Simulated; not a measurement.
## Single-point calculation of Cs₂PtC₂

System: Cs₂PtC₂ (P-3m1, 5 atoms in the cell).
Method: DFT r2SCAN, scalar-relativistic, plane waves, PAW, no spin polarisation.

The structure derives from an entry of the Crystallography Open Database. Figures and captions count atoms from 1; the log counts them from 0 in places.

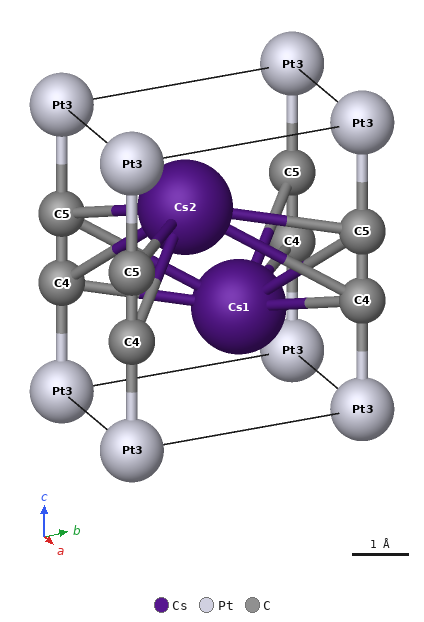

Fig. 1: The structure as given in the input (ball-and-stick view of the cell of the calculation, seen slightly off an axis; atoms are numbered from 1 in the order of the input). An atom can appear more than once, as a periodic image.

## Input file
```yaml
crystal:
  lattice:
    - [5.6300999739, 0.0, 0.0]
    - [-2.815049987, 4.8758096033, 0.0]
    - [0.0, 0.0, 5.2293998254]
  atoms:
    - { symbol: Cs, position: [0.3333333333, 0.6666666667, 0.2683] }
    - { symbol: Cs, position: [0.6666666667, 0.3333333333, 0.7317] }
    - { symbol: Pt, position: [0.0, 0.0, 0.0] }
    - { symbol: C, position: [0.0, 0.0, 0.3795] }
    - { symbol: C, position: [0.0, 0.0, 0.6205] }
basis:
  ecutwfc: 500
  ecutrho_ratio: 4
kpoints:
  mp_grid: { grid: [6, 6, 6] }
hamiltonian:
  xc: r2scan
scf:
  occupations: { method: gaussian, width: 0.05 }
output:
  forces: true
  stress: true
  eigenvalues: true
```

Launch command:
```bash
dft run input.yaml --threads 8 --pin off --max-ram 15360MiB --backend cpu --events-out ev --progress --plain --runs-dir out
```

## The program's output
```
Engine: dft, aarch64-unknown-linux-gnu
Pseudopotentials: kind: paw
Pseudopotential: Cs, paw, valence charge 9, recommended cutoff 500 eV (meta_gga), Cs.paw
Pseudopotential: Pt, paw, valence charge 18, recommended cutoff 500 eV (meta_gga), Pt.paw
Pseudopotential: C, paw, valence charge 4, recommended cutoff 500 eV (meta_gga), C.paw
Functional definition: r2SCAN
  parameter k0 = 0.174
  parameter k1 = 0.065
  parameter a1 = 4.9479
  exchange = r2scan_x(k0 = k0, k1 = k1, a1 = a1)
  correlation = r2scan_c
Crystal: 5 atoms, lattice volume = 143.554 Å³
Basis set: ecut = 500 eV, 3625 PW (Γ), exchange–correlation on 180×180×160 points (64 copies of the dense FFT grid, shifted against one another)
Bands: 27, of which v1, the nominal top of the filled ones, is band 22 counted from 1 (21 counted from 0)
Symmetry: 12 space group operations
Space group: P-3m1 (ITA 164), of the structure as read, at distance tolerance 5.2e-5 Å
k-points: 34 of 216
Non-local potential: Cs, projectors of the file, l = 0: 3, l = 1: 2, l = 2: 2, l = 3: 2
Non-local potential: Pt, projectors of the file, l = 0: 3, l = 1: 2, l = 2: 2, l = 3: 1
Non-local potential: C, projectors of the file, l = 0: 2, l = 1: 2, l = 2: 1
PAW form: soft (Blöchl's): semilocal exchange-correlation on the pseudo side does not see the compensation charge
PAW frozen core: Cs, regenerated for the run's functional (the file was generated under x = pbe(κ = 0.804, μ = 0.2195149727645171), c = pbe(β = 0.06672455060314922))
PAW frozen core: Pt, regenerated for the run's functional (the file was generated under x = pbe(κ = 0.804, μ = 0.2195149727645171), c = pbe(β = 0.06672455060314922))
PAW frozen core: C, regenerated for the run's functional (the file was generated under x = pbe(κ = 0.804, μ = 0.2195149727645171), c = pbe(β = 0.06672455060314922))
PAW one-centre angular grid: Cs, 302 points (default); XC on 160 Gauss nodes
PAW one-centre angular grid: Pt, 590 points (default); XC on 160 Gauss nodes
PAW one-centre angular grid: C, 302 points (default); XC on 239 of its mesh's 2573 points in the sphere
Initial density: superposition of atomic densities (neutral atoms: chi_scale 0, normalization atom), corrected by the library's trained network
Initial wavefunctions: pseudopotential atomic-orbital guess
Functional: x = r2scan, c = r2scan; τ floored in thin density (d = 2e-4 eV/Å³)
SCF iter   1: F=—  HF=-24412.827537 eV  |F-HF|=—  |Δ(HF+E_count)|=         —  Δρ=6.47e-3  dr2=8.99e-2  dr2_τ=3.40e-1  ethr=1.77e-3  ⟨swp⟩=7.3  Hψ=4619  notcnv=0
preconditioner: auto → Resta (q_TF=auto, 2.240 Å⁻¹)  ε∞=4.3  [insulator: Δε(μ)=1.517 eV  Ē_g=9.628 eV  σ=0.050 eV  W_gap=1.00  n_scr=26 (ndim 8)  ℏωp=17.5 eV  f_vac=0.080  D(μ)=0.00/eV (n_scr^D=0)  ε∞_Penn≈4.3]
SCF iter   2: F=—  HF=-24412.850914 eV  |F-HF|=—  |Δ(HF+E_count)|=   2.34e-2  Δρ=2.68e-3  dr2=9.64e-3  dr2_τ=4.92e-3  ethr=2.04e-4  ⟨swp⟩=2.7  Hψ=1736  notcnv=0  defer=34
SCF iter   3: F=—  HF=-24412.848880 eV  |F-HF|=—  |Δ(HF+E_count)|=   2.03e-3  Δρ=1.39e-3  dr2=2.64e-3  dr2_τ=1.56e-4  ethr=2.19e-5  ⟨swp⟩=2.0  Hψ=1213  notcnv=0  defer=34
SCF iter   4: F=—  HF=-24412.848162 eV  |F-HF|=—  |Δ(HF+E_count)|=   7.18e-4  Δρ=4.61e-4  dr2=3.47e-4  dr2_τ=1.32e-5  ethr=5.99e-6  ⟨swp⟩=2.4  Hψ=1405  notcnv=0  defer=34
SCF iter   5: F=—  HF=-24412.848089 eV  |F-HF|=—  |Δ(HF+E_count)|=   7.32e-5  Δρ=9.74e-5  dr2=1.51e-5  dr2_τ=6.10e-7  ethr=7.88e-7  ⟨swp⟩=2.0  Hψ=1363  notcnv=0  defer=34
SCF iter   6: F=—  HF=-24412.848112 eV  |F-HF|=—  |Δ(HF+E_count)|=   2.31e-5  Δρ=1.65e-5  dr2=6.35e-7  dr2_τ=1.14e-7  ethr=3.44e-8  ⟨swp⟩=2.0  Hψ=1483  notcnv=0  defer=34
SCF iter   7: F=-24412.848112 eV  HF=-24412.848112 eV  |F-HF|=3.26e-8  |Δ(HF+E_count)|=   3.83e-7  Δρ=3.83e-6  dr2=1.93e-8  dr2_τ=1.02e-9  ethr=2.27e-10  ⟨swp⟩=11.8  Hψ=4874  notcnv=0
SCF 1 converged in 7 iterations: F = -24412.848112 eV  dr2 = 1.93e-8
  greatest PAW one-centre occupation: 1.000 electrons in one spin orbital (limit 2), on the Pt atom at site 2 (counted from 0), in its partial waves of l = 0
SCF converged after 7 iterations
Free energy (F): -24412.848112 eV
Harris-Foulkes:  -24412.848112 eV  (|F-HF|=3.26e-8)
Internal energy: -24412.848112 eV  (E = F + TS)
E sigma→0 (E₀):  -24412.848112 eV
Fermi energy:    7.604760 eV
--- Per-component energies (eV) ---
  E_band       = -497.158031
  E_kinetic    = 1100.940030
  E_local      = -4141.094858  (includes V_loc(G=0)·N_el)
  E_nonlocal   = 314.759618
  E_hartree    = 1641.031965
  E_xc         = -670.326381
  E_vxc        = -745.423875  (∫ρ·V_xc dr)
  E_paw        = -19868.073814  (= ΣΔE_a)
  E_vpaw       = -351.376446  (= ΣTr[D̂ρ^β])
  E_aug_tail   = 0.000157  (compensation charges beyond the density's cutoff)
  E_vtau       = 42.975701  (kinetic-family band-sum trace: ∫τ·v_τ [+ j·A + Jᵃ·Aᵃ] dr)
  E_ewald      = -2789.903546
  E_core_change = -0.181283  (= ΣΔE_core)
  E_smearing   = -0.000000  (= −TS)
  E_closure    = -0.000000  (closes the sum)
  Σ components = -24412.848112   (vs F -24412.848112, Δ=0.00e0)
--- Forces (eV/Å), atoms counted from 1 ---
  atom   1  Cs     0.00000000     0.00000000     0.04334549
  atom   2  Cs    -0.00000000    -0.00000000    -0.04334549
  atom   3  Pt     0.00000000     0.00000000     0.00000000
  atom   4  C     -0.00000000     0.00000000    -0.33751452
  atom   5  C      0.00000000     0.00000000     0.33751452
  max |Σ_I F_I| component: 4.63e-18 eV/Å
--- Stress (GPa, compression-positive) ---
        0.560310       0.000000       0.000000
        0.000000       0.560310       0.000000
        0.000000       0.000000       0.077188
  P = ⅓ Tr σ = 0.3993 GPa (3.993 kbar)
--- Band table (eV; the first three rows and the last of 34) ---
  k-point 0: bands = ["-92.2547", "-46.2701", "-45.7134", "-45.7134", "-16.0401", "-15.8309", "-7.5832", "-2.8739", "-2.6918", "-2.6918", "-2.2039", "-2.2039", "-2.1665", "0.3697", "1.2527", "3.9717", "3.9717", "4.2786", "4.2786", "4.8307", "5.3674", "5.3674", "9.3081", "10.1608", "10.9621", "10.9621", "11.5966"]
  k-point 1: bands = ["-92.2547", "-46.2702", "-45.7134", "-45.7134", "-16.0267", "-15.8428", "-7.5346", "-2.8600", "-2.6588", "-2.6588", "-2.2494", "-2.2349", "-2.2349", "-0.5397", "2.3315", "3.3810", "3.3810", "4.9007", "5.0810", "5.0810", "5.3730", "5.3730", "9.5978", "10.0755", "10.0755", "10.4249", "11.7437"]
  k-point 2: bands = ["-92.2547", "-46.2702", "-45.7134", "-45.7134", "-15.9922", "-15.8742", "-7.4314", "-2.8018", "-2.5702", "-2.5702", "-2.4459", "-2.3197", "-2.3197", "-1.3977", "2.9285", "2.9285", "3.5911", "5.0207", "5.3632", "5.3632", "6.1381", "6.1381", "8.9953", "8.9953", "10.3383", "11.1694", "11.5963"]
  k-point 33: bands = ["-92.2547", "-46.2702", "-45.7134", "-45.7134", "-15.9255", "-15.9255", "-7.4349", "-3.0302", "-3.0302", "-2.7843", "-2.4327", "-2.1011", "-2.1011", "-1.2948", "2.8869", "2.8869", "4.3134", "5.1840", "5.3016", "5.3016", "6.8131", "6.8131", "8.8490", "8.8490", "11.3198", "11.3198", "11.7768"]
```

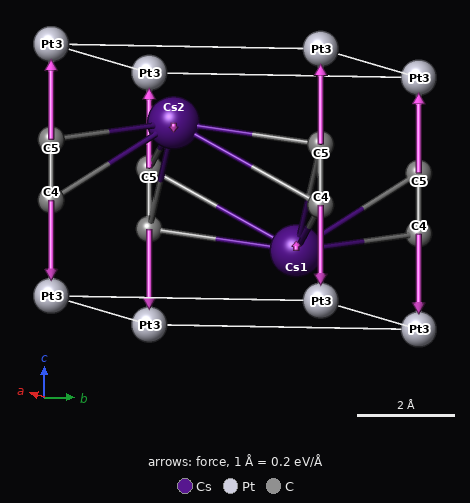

Fig. 2: Forces on the atoms as pink arrows (ball-and-stick view of the cell of the calculation, seen at an oblique angle; atoms are numbered from 1 in the order of the input). The largest act on C4, C5 (0.34 eV/Å). The geometry is not a stationary point of this energy.

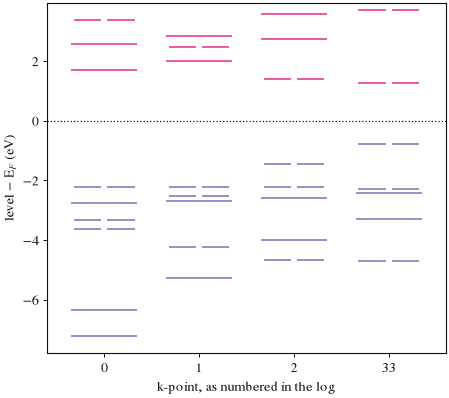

Fig. 3: Kohn–Sham levels near the Fermi level (dotted) at the few k-points that the log prints; levels within 0.02 eV of each other stand side by side. Among these points the highest filled and lowest empty levels are 2.04 eV apart; the gap on the full mesh, 1.42 eV, has an edge at a point that isn't printed.

## Results in brief

| quantity | value |
| --- | --- |
| outcome | converged |
| space group (tolerance 0.01 Å) | P-3m1 (164) |
| electrons treated | 44 |
| free energy | −24412.8481 eV |
| Fermi energy | 7.605 eV |
| gap on the k-point mesh | 1.42 eV |
| pressure | 0.40 GPa |
| largest force (length of the vector) | 0.338 eV/Å |
| hardware | 8 threads of Arm Neoverse V1, 24 GiB of memory available, shared host |
| wall time | 3 s (CPU time 21 s) |
| peak memory | 0.97 GiB |

## Remarks

Spin–orbit coupling is left out, which matters for Pt.
